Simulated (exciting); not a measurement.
## Core excitons at the O K edge of TlClO3

Wanted: the near-edge spectrum and the bound core excitons at the O K edge of TlClO3.

Calculated with exciting sodium; X-ray absorption, core-level Bethe-Salpeter equation, exchange and statically screened direct term, Tamm-Dancoff, all-electron LAPW+lo LDA.

**1. Set-up**

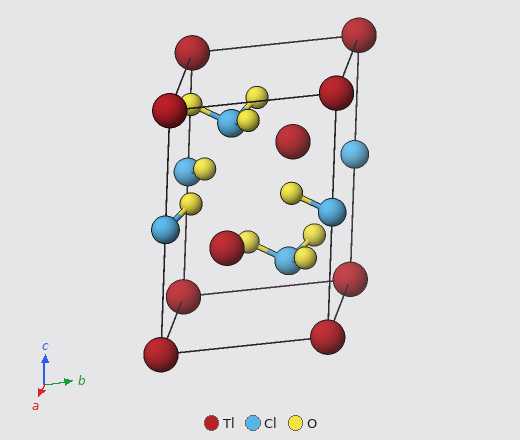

The cell as given, slightly off an axis (thallium red, chlorine blue, oxygen yellow). This picture shows the conventional cell, with its axes. Bonds to atoms that aren't drawn are left out. Some periodic images of atoms are drawn too.

Structure file:

```xyz
5
Lattice="3.0582 1.7656 2.9086 -3.0582 1.7656 2.9086 0.0000 -3.5313 2.9086" Properties=species:S:1:pos:R:3 pbc="T T T"
Tl    0.0000    0.0000    8.7201
Cl    0.0000    0.0000    4.4603
O    -1.2135    0.7006    5.0304
O     0.0000   -1.4013    5.0304
O     1.2135    0.7006    5.0304
```

Differences between curves are given as r.m.s. difference over r.m.s. height.

**2. The self-consistent potential**

The species files are the program's own, with muffin-tin radii set in the input.

input.xml reads:

```
<input>
  <title>TlClO3</title>
  <structure speciespath="." autormt="false" epslat="1.0e-5">
    <crystal>
      <basevect>5.7791373111 3.3365864824 5.4964561106</basevect>
      <basevect>-5.7791373111 3.3365864824 5.4964561106</basevect>
      <basevect>0.0000000000 -6.6731729645 5.4964561106</basevect>
    </crystal>
    <species speciesfile="Tl.xml" rmt="2.010">
      <atom coord="0.9993440000 0.9993440000 0.9993440000"/>
    </species>
    <species speciesfile="Cl.xml" rmt="1.387">
      <atom coord="0.5111580000 0.5111580000 0.5111580000"/>
    </species>
    <species speciesfile="O.xml" rmt="1.387">
      <atom coord="0.4442280000 0.8410420000 0.4442280000"/>
      <atom coord="0.4442280000 0.4442280000 0.8410420000"/>
      <atom coord="0.8410420000 0.4442280000 0.4442280000"/>
    </species>
  </structure>
  <groundstate do="fromscratch" xctype="LDA_PW" ngridk="3 3 3" rgkmax="7" gmaxvr="14" nempty="8" swidth="0.001" maxscl="100" epsengy="1e-5"/>
</input>
```

Command:

```
$ OMP_NUM_THREADS=1 mpirun -n 2 exciting
```

The program printed:

```text
EXCITING SODIUM started
********************************************************************************
* Ground-state run starting from atomic densities                              *
********************************************************************************
+ Starting initialization                                                      +
 Lattice vectors (cartesian) :
      5.7791373111      3.3365864824      5.4964561106
     -5.7791373111      3.3365864824      5.4964561106
      0.0000000000     -6.6731729645      5.4964561106
 Reciprocal lattice vectors (cartesian) :
      0.5436092767      0.3138529622      0.3810446332
     -0.5436092767      0.3138529622      0.3810446332
      0.0000000000     -0.6277059245      0.3810446332
 Unit cell volume                           :     635.9155050136
 Brillouin zone volume                      :       0.3900678809
 Species :    1 (Tl)
     parameters loaded from                 :    Tl.xml
     name                                   :    thallium
     nuclear charge                         :     -81.00000000
     electronic charge                      :      81.00000000
     atomic mass                            :  372567.96410000
     muffin-tin radius                      :       2.01000000
     # of radial points in muffin-tin       :     600
     atomic positions (lattice) :
       1 :   0.00000000  0.00000000  0.00000000
 Species :    2 (Cl)
     parameters loaded from                 :    Cl.xml
     name                                   :    chlorine
     nuclear charge                         :     -17.00000000
     electronic charge                      :      17.00000000
     atomic mass                            :   64626.31859000
     muffin-tin radius                      :       1.38700000
     # of radial points in muffin-tin       :     300
     atomic positions (lattice) :
       1 :   0.51181400  0.51181400  0.51181400
 Species :    3 (O)
     parameters loaded from                 :    O.xml
     name                                   :    oxygen
     nuclear charge                         :      -8.00000000
     electronic charge                      :       8.00000000
     atomic mass                            :   29165.12203000
     muffin-tin radius                      :       1.38700000
     # of radial points in muffin-tin       :     250
     atomic positions (lattice) :
       1 :   0.44488400  0.84169800  0.44488400
       2 :   0.44488400  0.44488400  0.84169800
       3 :   0.84169800  0.44488400  0.44488400
 Total number of atoms per unit cell        :       5
 Spin treatment                             :    spin-unpolarised
 Number of Bravais lattice symmetries       :      12
 Number of crystal symmetries               :       6
 k-point grid                               :       3    3    3
 Total number of k-points                   :      10
 k-point set is reduced with crystal symmetries
 R^MT_min * |G+k|_max (rgkmax)              :       7.00000000
 Species with R^MT_min                      :       2 (Cl)
 Maximum |G+k| for APW functions            :       5.04686373
 Maximum |G| for potential and density      :      14.00000000
 G-vector grid sizes                        :      40    40    40
 Total number of G-vectors                  :   29473
 Maximum angular momentum used for
     APW functions                          :       8
     computing H and O matrix elements      :       8
     potential and density                  :       8
     inner part of muffin-tin               :       2
 Total nuclear charge                       :    -122.00000000
 Total electronic charge                    :     122.00000000
 Total core charge                          :      78.00000000
 Total valence charge                       :      44.00000000
 Number of empty states                     :       8
 Total number of valence states             :      31
 Maximum Hamiltonian size                   :    1422
 Maximum number of plane-waves              :    1389
 Total number of local-orbitals             :      33
 Exchange-correlation type                  :       3
     Perdew-Wang, Phys. Rev. B 45, 13244 (1992)
 Smearing scheme                            :    Gaussian
 Smearing width                             :       0.00100000
 Using multisecant Broyden potential mixing
+ Ending initialization                                                        +
********************************************************************************
* Groundstate module started                                                   *
********************************************************************************
 Output level for this task is set to normal
+ Self-consistent loop started                                                 +
 Density and potential initialised from atomic data
+ SCF iteration number :    1                                                  +
 Total energy                               :    -20952.61351665
 _______________________________________________________________
 Fermi energy                               :         0.11552899
 Kinetic energy                             :     24188.24698766
 Coulomb energy                             :    -44718.63577278
 Exchange energy                            :      -410.67184585
 Correlation energy                         :       -11.55288568
 DOS at Fermi energy (states/Ha/cell)       :         0.00000000
 Electron charges :
     core                                   :        78.00000000
     core leakage                           :         0.01043007
     valence                                :        44.00000000
     interstitial                           :        11.96733817
     charge in muffin-tin spheres :
                  atom     1    Tl          :        77.25847616
                  atom     2    Cl          :        12.09889978
                  atom     3     O          :         6.89176197
                  atom     4     O          :         6.89176197
                  atom     5     O          :         6.89176197
     total charge in muffin-tins            :       110.03266183
     total charge                           :       122.00000000
 Estimated fundamental gap                  :         0.20305174
        valence-band maximum at   10      0.6667  0.6667  0.6667
     conduction-band minimum at    7      0.3333  0.3333  0.3333
[... further iterations ...]
| Convergence targets achieved. Performing final SCF iteration                 +
 Total energy                               :    -20962.02021976
 _______________________________________________________________
 Fermi energy                               :         0.13228462
 Kinetic energy                             :     24180.02968639
 Coulomb energy                             :    -44720.24996612
 Exchange energy                            :      -410.26759137
 Correlation energy                         :       -11.53234866
 DOS at Fermi energy (states/Ha/cell)       :         0.00000000
 Electron charges :
     core                                   :        78.00000000
     core leakage                           :         0.01014988
     valence                                :        44.00000000
     interstitial                           :        12.76657009
     charge in muffin-tin spheres :
                  atom     1    Tl          :        77.35523833
                  atom     2    Cl          :        12.49507413
                  atom     3     O          :         6.46103915
                  atom     4     O          :         6.46103915
                  atom     5     O          :         6.46103915
     total charge in muffin-tins            :       109.23342991
     total charge                           :       122.00000000
 Estimated fundamental gap                  :         0.15984118
        valence-band maximum at    7      0.3333  0.3333  0.3333
     conduction-band minimum at    7      0.3333  0.3333  0.3333
+ Self-consistent loop stopped                                                 +
 STATE.OUT is written
********************************************************************************
* Groundstate module stopped                                                   *
********************************************************************************
 Total time spent (seconds)                 :       402.41
| EXCITING SODIUM stopped                                                      =
```

The job ended after 6.7 min (2 MPI ranks of Arm Neoverse V1, shared host).

The mesh shows a gap of 4.35 eV. Core levels (Dirac, from the valence top):

```csv
atom,level,energy (eV)
O,1s1/2,-501.0
```

**3. A richer basis for the empty states**

Each species file gets more local orbitals, built from u and its energy derivative at 0.15 Ha and u at 0.9 Ha.

input.xml is that of step 2.

SPECIES.xml, added lines reads:

```
<lo l="L">  <!-- L = 0, 1, 2, and 3 from Cs on -->
  <wf matchingOrder="0" trialEnergy="0.1500" searchE="false"/>
  <wf matchingOrder="1" trialEnergy="0.1500" searchE="false"/>
  <wf matchingOrder="0" trialEnergy="0.9000" searchE="false"/>
</lo>
```

Command:

```
$ OMP_NUM_THREADS=1 mpirun -n 2 exciting
```

The program printed:

```text
EXCITING SODIUM started
********************************************************************************
* Ground-state run starting from atomic densities                              *
********************************************************************************
+ Starting initialization                                                      +
[... lattice and species ...]
 Spin treatment                             :    spin-unpolarised
 Number of Bravais lattice symmetries       :      12
 Number of crystal symmetries               :       6
 k-point grid                               :       3    3    3
 Total number of k-points                   :      10
 k-point set is reduced with crystal symmetries
 R^MT_min * |G+k|_max (rgkmax)              :       7.00000000
 Species with R^MT_min                      :       2 (Cl)
 Maximum |G+k| for APW functions            :       5.04686373
 Maximum |G| for potential and density      :      14.00000000
 G-vector grid sizes                        :      40    40    40
 Total number of G-vectors                  :   29473
 Maximum angular momentum used for
     APW functions                          :       8
     computing H and O matrix elements      :       8
     potential and density                  :       8
     inner part of muffin-tin               :       2
 Total nuclear charge                       :    -122.00000000
 Total electronic charge                    :     122.00000000
 Total core charge                          :      78.00000000
 Total valence charge                       :      44.00000000
 Number of empty states                     :       8
 Total number of valence states             :      31
 Maximum Hamiltonian size                   :    1474
 Maximum number of plane-waves              :    1389
 Total number of local-orbitals             :      85
 Exchange-correlation type                  :       3
     Perdew-Wang, Phys. Rev. B 45, 13244 (1992)
 Smearing scheme                            :    Gaussian
 Smearing width                             :       0.00100000
 Using multisecant Broyden potential mixing
+ Ending initialization                                                        +
********************************************************************************
* Groundstate module started                                                   *
********************************************************************************
 Output level for this task is set to normal
+ Self-consistent loop started                                                 +
 Density and potential initialised from atomic data
+ SCF iteration number :    1                                                  +
 Total energy                               :    -20952.77590796
 _______________________________________________________________
 Fermi energy                               :         0.11549436
 Kinetic energy                             :     24188.47255738
 Coulomb energy                             :    -44719.00069667
 Exchange energy                            :      -410.69438142
 Correlation energy                         :       -11.55338725
 DOS at Fermi energy (states/Ha/cell)       :         0.00000000
 Electron charges :
     core                                   :        78.00000000
     core leakage                           :         0.01043007
     valence                                :        44.00000000
     interstitial                           :        11.97131059
     charge in muffin-tin spheres :
                  atom     1    Tl          :        77.25841054
                  atom     2    Cl          :        12.09918170
                  atom     3     O          :         6.89036573
                  atom     4     O          :         6.89036573
                  atom     5     O          :         6.89036573
     total charge in muffin-tins            :       110.02868941
     total charge                           :       122.00000000
 Estimated fundamental gap                  :         0.20306092
        valence-band maximum at   10      0.6667  0.6667  0.6667
     conduction-band minimum at    7      0.3333  0.3333  0.3333
[... further iterations ...]
+ SCF iteration number :   40                                                  +
[key lines of the parts left out:]
Total energy                               :    -20962.02276016
Fermi energy                               :         0.13260719
```

The job ended after 15 min (2 MPI ranks).

The run was cut off at its time limit.

(Continued in part 2 of 3.)

[Banner, clock and machine lines of the logs are left out without a mark of their own.]

[Logs are printed without paths, hosts, clocks, repeated set-up lines and the standing remarks that a program may print on its own settings, such as how far it seeks lower states.]

[Hosts, paths, dates, database ids (printed as entryN), source tags and the programs' standing remarks are cut or masked in the printed files.]
